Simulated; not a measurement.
Run report: Fe₅Co₃, single-point calculation (part 1 of 2)

System: Fe₅Co₃ (Im-3m, 8 atoms in the cell).
Method: DFT, PBE, plane waves, PAW, Ueff = 1 eV on Co d, spin-polarised.

The structure derives from a Materials Project entry. Figures and captions count atoms from 1; the log counts them from 0 in places.

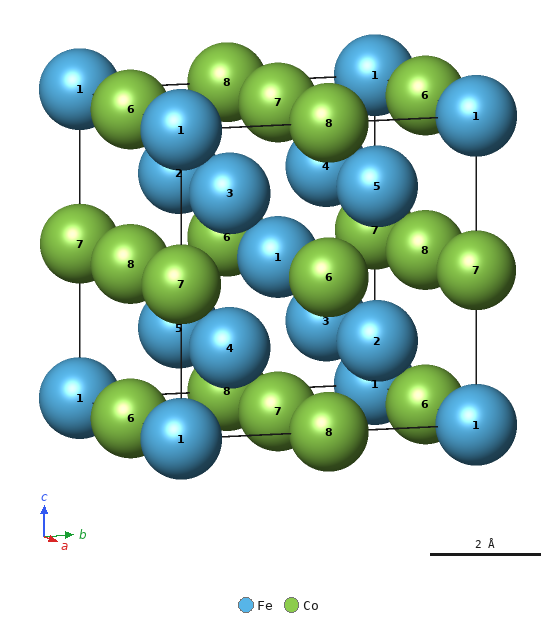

The structure (spheres-only view of the cell 2 times as large as that of the calculation, set on its symmetry axes, seen slightly off an axis; atoms are numbered from 1 in the order of the input). An atom can appear more than once, as a periodic image.

## Input file
```yaml
crystal:
  lattice:
    - [-2.8470688564, 2.8470688564, 2.8470688564]
    - [2.8470688564, -2.8470688564, 2.8470688564]
    - [2.8470688564, 2.8470688564, -2.8470688564]
  atoms:
    - { symbol: Fe, position: [0.0, 0.0, 0.0], spin: 2.7 }
    - { symbol: Fe, position: [0.0, 0.0, 0.5], spin: 3.02 }
    - { symbol: Fe, position: [0.0, 0.5, 0.0], spin: 3.02 }
    - { symbol: Fe, position: [0.5, 0.0, 0.0], spin: 3.02 }
    - { symbol: Fe, position: [0.5, 0.5, 0.5], spin: 3.02 }
    - { symbol: Co, position: [0.0, 0.5, 0.5], spin: 2.0 }
    - { symbol: Co, position: [0.5, 0.5, 0.0], spin: 2.0 }
    - { symbol: Co, position: [0.5, 0.0, 0.5], spin: 2.0 }
basis:
  ecutwfc: 420
kpoints:
  mp_grid: { grid: [8, 8, 8] }
hamiltonian:
  xc: pbe
  hubbard: { sites: [{ species: Co, l: d, u_eff: 1.0 }], double_counting: fll }
scf:
  occupations: { method: gaussian, width: 0.15 }
output:
  forces: true
  eigenvalues: true
  stress: true
magnetization:
  spin_polarized: true
```

Run on 2 threads of Intel Xeon (Sapphire Rapids), 32 GiB of memory available, shared host.

Command:
```bash
dft run input.yaml --threads 2 --pin off --max-ram 5120MiB --backend cpu --events-out ev --progress --plain --runs-dir out
```

## The program's output
```
Fe: projections on atomic orbitals take those of the free atom [Ne] 3s2 3p6 3d6 4s2, of charge +0.00 (hamiltonian.pseudopotentials.projection_atoms); the dataset's partial waves leave at most 1.1e-6 of an orbital's norm unspanned inside its sphere
Co: projections on atomic orbitals take those of the free atom [Ne] 3s2 3p6 3d7 4s2, of charge +0.00 (hamiltonian.pseudopotentials.projection_atoms); the dataset's partial waves leave at most 1.4e-6 of an orbital's norm unspanned inside its sphere
Engine: dft, x86_64-unknown-linux-gnu
Pseudopotentials: kind: paw
Pseudopotential: Fe, paw, valence charge 16, recommended cutoff 420 eV (normal), Fe.paw
Pseudopotential: Co, paw, valence charge 17, recommended cutoff 420 eV (normal), Co.paw
Functional definition: PBE
  parameter kappa = 0.804
  parameter beta = 0.06672455060314922
  exchange = pbe_x(kappa = kappa, mu = beta*pi^2/3)
  correlation = pbe_c(beta = beta)
Crystal: 8 atoms, lattice volume = 92.311 Å³
Basis set: ecut = 420 eV, 1865 PW (Γ), exchange–correlation on 72×72×72 points (8 copies of the dense FFT grid, shifted against one another)
Bands: 92, of which v1, the nominal top of the filled ones, is band 66 counted from 1 (65 counted from 0)
Symmetry: 48 space group operations
Space group: Im-3m (ITA 229), of the structure as read, at distance tolerance 4.5e-5 Å
Magnetic group: BNS 229.140 (UNI 1642), of the structure as read, at distance tolerance 4.5e-5 Å
k-points: 29 of 512
Non-local potential: Fe, projectors of the file, l = 0: 3, l = 1: 2, l = 2: 3, l = 3: 1
Non-local potential: Co, projectors of the file, l = 0: 3, l = 1: 2, l = 2: 3, l = 3: 1
PAW form: soft (Blöchl's): semilocal exchange-correlation on the pseudo side does not see the compensation charge
PAW one-centre angular grid: Fe, 590 points (default); XC on 64 Gauss nodes
PAW one-centre angular grid: Co, 590 points (default); XC on 64 Gauss nodes
Initial density: superposition of atomic densities (chi_scale 0.1, normalization cell)
Starting moments: Σ|m| = 20.78 μB on 8 of 8 sites
Initial wavefunctions: pseudopotential atomic-orbital guess
Functional: x = pbe(κ = 0.804, μ = 0.2195149727645171), c = pbe(β = 0.06672455060314922)
SCF iter   1: F=—  HF=-37778.175567 eV  |F-HF|=—  |Δ(HF+E_count)|=         —  Δρ=6.05e-2 (↑3.67e-2 ↓6.05e-2)  dr2=5.79e0  dr2_m=6.08e-1  M=18.616 μB ∫|m|=18.816 μB  β_m=0.30  ethr=3.10e-3  ⟨swp⟩=4.8  Hψ=16216  notcnv=0  defer=137
preconditioner: auto → Kerker (q_TF=auto, 2.892 Å⁻¹)  [metal: Δε(μ)=0.010 eV  Ē_g=8.722 eV  σ=0.150 eV  W_gap=0.04  n_scr=42 (ndim 8)  ℏωp=31.6 eV  f_vac=0.000  D(μ)=3.18/eV (n_scr^D=18)]
spin=Collinear: Kerker preconditioning applied to the charge; magnetization (m = ρ↑ − ρ↓) channel mixes plain (no charge-response kernel on spin).
SCF iter   2: F=—  HF=-37778.993684 eV  |F-HF|=—  |Δ(HF+E_count)|=   8.18e-1  Δρ=8.95e-2 (↑2.49e-2 ↓8.95e-2)  dr2=7.92e0  dr2_m=1.34e0  M=18.520 μB ∫|m|=18.917 μB  β_m=0.30  ethr=3.10e-3  ⟨swp⟩=2.3  Hψ=7697  notcnv=0  defer=658
SCF iter   3: F=—  HF=-37779.063854 eV  |F-HF|=—  |Δ(HF+E_count)|=   7.02e-2  Δρ=3.31e-2 (↑1.29e-2 ↓3.31e-2)  dr2=1.10e0  dr2_m=2.41e-1  M=18.528 μB ∫|m|=19.054 μB  β_m=0.30  ethr=3.10e-3  ⟨swp⟩=2.1  Hψ=6172  notcnv=0  defer=658
SCF iter   4: F=—  HF=-37779.187542 eV  |F-HF|=—  |Δ(HF+E_count)|=   1.24e-1  Δρ=1.63e-2 (↑1.29e-2 ↓1.63e-2)  dr2=9.74e-2  dr2_m=1.47e-1  M=18.487 μB ∫|m|=19.158 μB  β_m=0.30  ethr=8.40e-4  ⟨swp⟩=1.7  Hψ=6202  notcnv=0  defer=659
SCF iter   5: F=—  HF=-37779.339397 eV  |F-HF|=—  |Δ(HF+E_count)|=   1.52e-1  Δρ=1.47e-2 (↑1.02e-2 ↓1.47e-2)  dr2=6.63e-2  dr2_m=1.17e-1  M=18.471 μB ∫|m|=19.257 μB  β_m=0.30  ethr=7.44e-5  ⟨swp⟩=2.0  Hψ=7388  notcnv=0  defer=659
SCF iter   6: F=—  HF=-37779.442623 eV  |F-HF|=—  |Δ(HF+E_count)|=   1.03e-1  Δρ=1.14e-2 (↑9.22e-3 ↓1.14e-2)  dr2=4.42e-2  dr2_m=7.84e-2  M=18.442 μB ∫|m|=19.317 μB  β_m=1.00  ethr=5.06e-5  ⟨swp⟩=2.1  Hψ=7269  notcnv=0  defer=659
SCF iter   7: F=—  HF=-37779.515621 eV  |F-HF|=—  |Δ(HF+E_count)|=   7.30e-2  Δρ=4.46e-3 (↑4.46e-3 ↓2.27e-3)  dr2=1.14e-2  dr2_m=7.59e-3  M=18.395 μB ∫|m|=19.491 μB  β_m=1.00  ethr=3.38e-5  ⟨swp⟩=2.3  Hψ=8254  notcnv=0  defer=659
SCF iter   8: F=—  HF=-37779.536078 eV  |F-HF|=—  |Δ(HF+E_count)|=   2.05e-2  Δρ=1.74e-3 (↑1.74e-3 ↓9.63e-4)  dr2=1.61e-3  dr2_m=1.27e-3  M=18.394 μB ∫|m|=19.550 μB  β_m=0.30  ethr=8.72e-6  ⟨swp⟩=1.6  Hψ=6045  notcnv=0  defer=664
SCF iter   9: F=—  HF=-37779.554276 eV  |F-HF|=—  |Δ(HF+E_count)|=   1.82e-2  Δρ=1.95e-3 (↑1.53e-3 ↓1.95e-3)  dr2=6.09e-3  dr2_m=9.22e-4  M=18.400 μB ∫|m|=19.568 μB  β_m=1.00  ethr=1.23e-6  ⟨swp⟩=2.1  Hψ=8077  notcnv=0  defer=664
SCF iter  10: F=—  HF=-37779.563283 eV  |F-HF|=—  |Δ(HF+E_count)|=   9.01e-3  Δρ=1.08e-3 (↑7.10e-4 ↓1.08e-3)  dr2=2.82e-4  dr2_m=6.18e-4  M=18.406 μB ∫|m|=19.589 μB  β_m=0.30  ethr=1.23e-6  ⟨swp⟩=2.1  Hψ=7516  notcnv=0  defer=664
SCF iter  11: F=—  HF=-37779.569739 eV  |F-HF|=—  |Δ(HF+E_count)|=   6.46e-3  Δρ=1.06e-3 (↑5.44e-4 ↓1.06e-3)  dr2=2.05e-4  dr2_m=5.33e-4  M=18.410 μB ∫|m|=19.598 μB  β_m=0.30  ethr=2.15e-7  ⟨swp⟩=2.0  Hψ=8174  notcnv=0  defer=664
SCF iter  12: F=—  HF=-37779.573262 eV  |F-HF|=—  |Δ(HF+E_count)|=   3.52e-3  Δρ=7.62e-4 (↑7.62e-4 ↓4.57e-4)  dr2=3.22e-4  dr2_m=2.50e-4  M=18.412 μB ∫|m|=19.604 μB  β_m=0.30  ethr=1.56e-7  ⟨swp⟩=2.0  Hψ=8423  notcnv=0  defer=664
SCF iter  13: F=—  HF=-37779.575127 eV  |F-HF|=—  |Δ(HF+E_count)|=   1.87e-3  Δρ=5.90e-4 (↑5.65e-4 ↓5.90e-4)  dr2=6.88e-6  dr2_m=2.76e-4  M=18.415 μB ∫|m|=19.610 μB  β_m=0.30  ethr=1.56e-7  ⟨swp⟩=2.0  Hψ=6902  notcnv=0  defer=664
SCF iter  14: F=—  HF=-37779.576212 eV  |F-HF|=—  |Δ(HF+E_count)|=   1.08e-3  Δρ=5.51e-4 (↑4.68e-4 ↓5.51e-4)  dr2=1.14e-5  dr2_m=2.18e-4  M=18.417 μB ∫|m|=19.615 μB  β_m=0.30  ethr=5.26e-9  ⟨swp⟩=2.2  Hψ=8638  notcnv=0  defer=664
SCF iter  15: F=—  HF=-37779.576812 eV  |F-HF|=—  |Δ(HF+E_count)|=   6.00e-4  Δρ=5.66e-4 (↑3.50e-4 ↓5.66e-4)  dr2=4.88e-5  dr2_m=1.69e-4  M=18.418 μB ∫|m|=19.618 μB  β_m=0.30  ethr=5.26e-9  ⟨swp⟩=2.0  Hψ=8547  notcnv=0  defer=664
Mixer restart at iter 15: flushing history
spin-set hold released at iteration 15 (site moments contracting): the magnetisation degrees of freedom join the quasi-Newton model from the next iteration; the mixer history was flushed
SCF iter  16: F=—  HF=-37779.577164 eV  |F-HF|=—  |Δ(HF+E_count)|=   3.52e-4  Δρ=3.70e-4 (↑3.33e-4 ↓3.70e-4)  dr2=4.40e-5  dr2_m=8.56e-5  M=18.419 μB ∫|m|=19.621 μB  β_m=0.65  ethr=5.26e-9  ⟨swp⟩=2.0  Hψ=8530  notcnv=0  defer=664
SCF iter  17: F=—  HF=-37779.577737 eV  |F-HF|=—  |Δ(HF+E_count)|=   5.74e-4  Δρ=1.56e-3 (↑4.27e-4 ↓1.56e-3)  dr2=3.09e-3  dr2_m=3.23e-4  M=18.423 μB ∫|m|=19.627 μB  β_m=0.31  ethr=5.26e-9  ⟨swp⟩=3.0  Hψ=9973  notcnv=0  defer=664  recentre
SCF iter  18: F=—  HF=-37779.577582 eV  |F-HF|=—  |Δ(HF+E_count)|=   1.55e-4  Δρ=2.27e-4 (↑1.54e-4 ↓2.27e-4)  dr2=7.14e-6  dr2_m=2.57e-5  M=18.421 μB ∫|m|=19.627 μB  β_m=0.57  ethr=5.26e-9  ⟨swp⟩=3.0  Hψ=9675  notcnv=0  defer=664
SCF iter  19: F=—  HF=-37779.577686 eV  |F-HF|=—  |Δ(HF+E_count)|=   1.03e-4  Δρ=2.46e-4 (↑1.28e-4 ↓2.46e-4)  dr2=1.23e-4  dr2_m=4.08e-6  M=18.423 μB ∫|m|=19.632 μB  β_m=0.41  ethr=5.26e-9  ⟨swp⟩=2.3  Hψ=8578  notcnv=0  defer=664
SCF iter  20: F=—  HF=-37779.577679 eV  |F-HF|=—  |Δ(HF+E_count)|=   6.57e-6  Δρ=3.01e-5 (↑1.13e-5 ↓3.01e-5)  dr2=4.95e-7  dr2_m=1.23e-7  M=18.422 μB ∫|m|=19.631 μB  β_m=0.64  ethr=5.26e-9  ⟨swp⟩=2.0  Hψ=8083  notcnv=0  defer=664
SCF iter  21: F=-37779.577679 eV  HF=-37779.577679 eV  |F-HF|=1.74e-8  |Δ(HF+E_count)|=   3.44e-7  Δρ=1.31e-5 (↑4.42e-6 ↓1.31e-5)  dr2=9.83e-8  dr2_m=3.79e-8  M=18.422 μB ∫|m|=19.631 μB  ethr=7.63e-11  ⟨swp⟩=8.7  Hψ=26550  notcnv=0
SCF 1 converged in 21 iterations: F = -37779.577679 eV  dr2 = 9.83e-8
  greatest PAW one-centre occupation: 1.002 electrons in one spin orbital (limit 2), on the Fe atom at site 4 (counted from 0), in its partial waves of l = 1
```

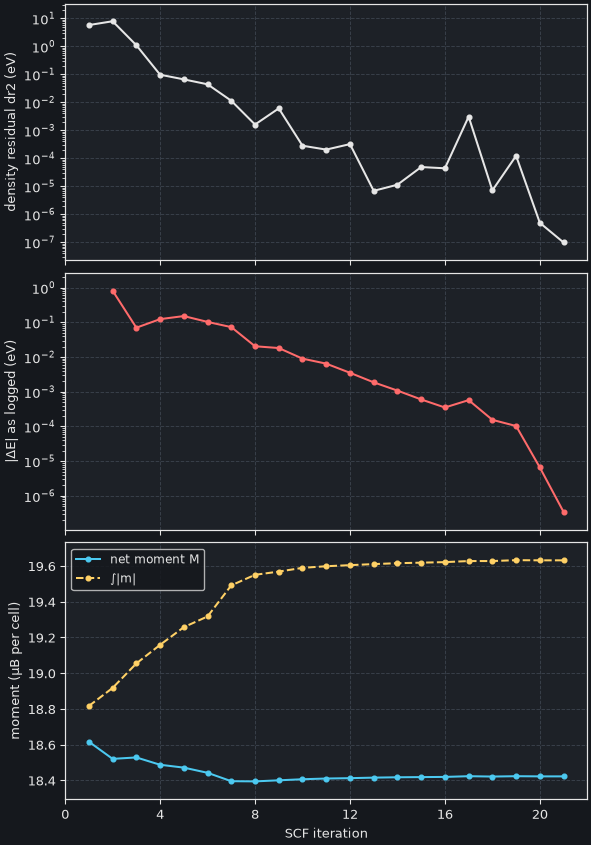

Convergence of the self-consistent field: density residual dr2, size of the energy change and magnetic moment against the SCF iteration. The residual falls unevenly and jumps up by a factor of two or more 4 times on the way down. The net moment goes from 18.6 to 18.4 μB per cell.

```
SCF converged after 21 iterations
Magnetization: 18.4223 μB (74.7112 up, 56.2888 down)
Absolute magnetization: 19.6339 μB (∫|ρ↑−ρ↓|, with the PAW one-centre terms)
Spin contamination: 0.3839 ħ² per cell (⟨S²⟩ above its minimum at these occupations)
Per-site moments (μB) at R_I (Å): [(2.409700049535719, 1.0170740068359378), (2.7321084347297444, 1.0170740068359378), (2.732108434729745, 1.0170740068359378), (2.7321084347297484, 1.0170740068359378), (2.7321084347297453, 1.0170740068359378), (1.8602633205764096, 1.0170740068359378), (1.8602633205764092, 1.0170740068359378), (1.8602633205764092, 1.0170740068359378)]
Free energy (F): -37779.577679 eV
Harris-Foulkes:  -37779.577679 eV  (|F-HF|=1.74e-8)
Internal energy: -37779.545860 eV  (E = F + TS)
E sigma→0 (E₀):  -37779.561770 eV
Entropy (-TS):   -0.031819 eV (-3.977 meV/atom)
Fermi energy:    18.227585 eV
```

The run behind this (8 atoms in its input) took 23 s (wall time) on 2 threads of Intel Xeon Platinum 8488C (Sapphire Rapids). The machine was shared, and the program was a development build.
